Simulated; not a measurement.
TiO2 (I4_1/amd): refractive index against wavelength

The refractive index of TiO2 (I4_1/amd) along x below the direct gap (2.46 eV on the mesh) is read from one computed spectrum, n = √(Re ε). x, y and z are the Cartesian axes of the input cell.

Cell: a, b, c = 5.458, 5.458, 5.458 Å (primitive vectors), 6 atoms.

Method: PBE, independent particles, k-mesh 10×10×10 with interpolation inside its cells, Gaussian parameter 0.1 eV.

Launch of the response step: `dft run input.yaml --threads 4 --pin off --max-ram 8192MiB --backend cpu --events-out ev --progress --plain --runs-dir out`. The run took 38 s, on 4 threads of Arm Neoverse V1 (shared host).

```tsv
wavelength (nm)	photon energy E (eV)	n
3000	0.413	2.6402
2000	0.620	2.6511
1550	0.800	2.6646
1310	0.946	2.6786
1064	1.165	2.7053
850	1.459	2.7540
700	1.771	?
```

In the single-oscillator model n² − 1 = E₀E_d/(E₀² − E²), so 1/(n² − 1) = E₀/E_d − E²/(E₀E_d) is linear in E².

Working, on the rows shown:

| x = E² (eV²) | y = 1/(n² − 1) |
| --- | --- |
| 0.170801 | 0.167486 |
| 0.384302 | 0.165883 |
| 0.639837 | 0.163932 |
| 0.895757 | 0.161946 |
| 1.35784 | 0.158262 |
| 2.12762 | 0.151871 |

Means: x̄ = 0.92936, ȳ = 0.16156. Σ(x − x̄)(y − ȳ) = -0.02057, Σ(x − x̄)² = 2.577. Slope = -0.02057 / 2.577 = -0.007984; intercept = ȳ − slope · x̄ = 0.16898. Turned back into n, the line misses the rows shown by at most 0.00098.

Problem. Fill in the last column of the withheld row.

Solution. At x = 3.1372 the line gives y = 0.14394, that is 2.8191. The run gave 2.8293, so the extrapolation is off by 0.01, 5 % of the range in the table.

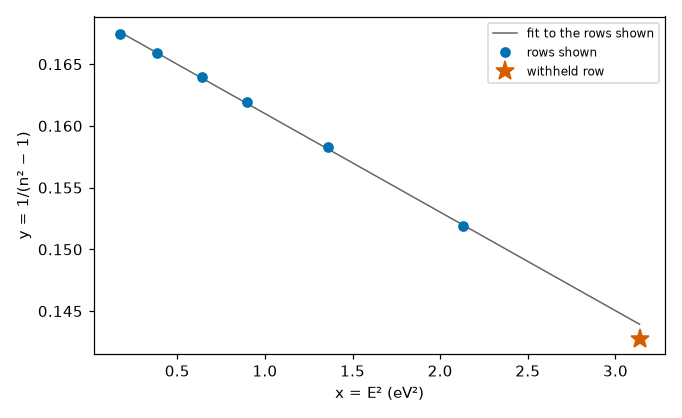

Refitted with all rows, the slope is -0.008315 and the intercept 0.16923. These give E₀ = √(intercept/−slope) = 4.51 eV and E_d = E₀/intercept = 26.7 eV; E₀ is 1.8 times the direct gap. The electronic limit at long wavelengths, without lattice vibrations, is n = √(1 + 1/intercept) = 2.629. Excitons are left out and so are local fields; PBE gaps are as a rule too small.

[Logs are printed without paths, hosts, clocks, repeated set-up lines and the standing remarks that a program may print on its own settings, such as how far it seeks lower states.]
